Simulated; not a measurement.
# CNSCl₂F₅: projected density of states

CNSCl₂F₅, triclinic, space group P1̄ (No. 2), a = 5.729 Å, b = 7.837 Å, c = 8.654 Å, α = 73.7°, β = 88.8° and γ = 70.2°. Calculated with the r²SCAN functional (a plane-wave cutoff of 500 eV and 4 × 4 × 4 k-points); the density of states was taken on 8 × 6 × 6 k-points. Zero is the top of the valence band.

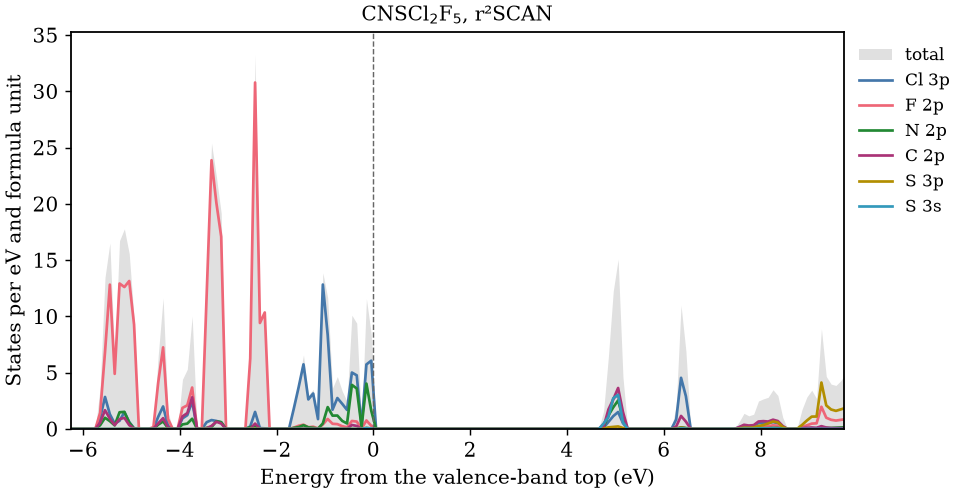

At the top of the valence band, within 1 eV of its edge, the states are a mix of Cl 3p (59 %) and N 2p (29 %). The gap is 4.7 eV wide. The tallest filled peak in the plot stands near −2.4 eV and is nearly all F 2p (95 %).

r²SCAN as a rule gives too small a gap. The run says nothing on whether this crystal structure is the stable one.

Measured cost: 2.3 min on 4 threads of Intel Xeon at 2.60GHz (Ice Lake), shared host (SCF, bands and DOS, r2SCAN, CSNCl2F5, 20 atoms, k-mesh 4×4×4, cutoff 500 eV, dense mesh 8×6×6).
